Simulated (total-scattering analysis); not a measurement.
# The surroundings of an atom in disordered ZnSe

600 atoms of disordered ZnSe at 1200 K were simulated by classical molecular dynamics, Stillinger-Weber II-VI potential (Zhou et al., Phys. Rev. B 88, 085309 (2013)). The density is 4.82 g/cm³. All curves are averages over 8.0 ps. How it was made: 600 atoms placed at random at 5.1 g/cm³, melted at 2600 K for 8 ps, cooled at 50 K/ps.

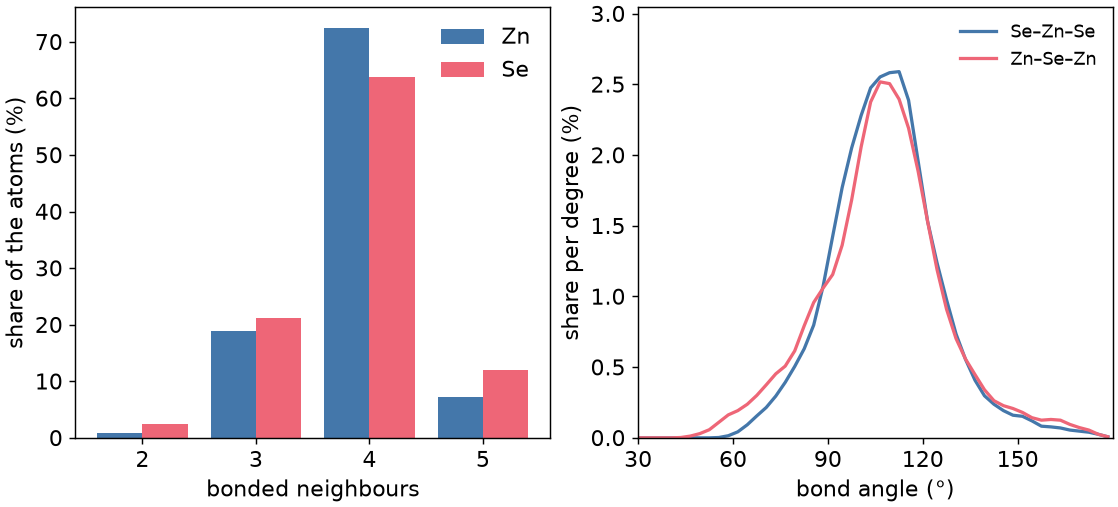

Two atoms count as bonded up to 3.32 Å for Zn–Se, the first minimum of their pair function; no other pairs are counted. 72 % of the Zn atoms have four neighbours (3.87 on average). 64 % of the Se atoms have four neighbours (3.87 on average). The Se–Zn–Se angle is most common between 100° and 116°. The Zn–Se–Zn angle is most often about 108°.

Cost of the run (LAMMPS, dynamics of 91766 steps in all, ZnSe, 600 atoms): 2 min of wall time on 1 thread of AMD EPYC 7R43 (Zen 3), shared host.
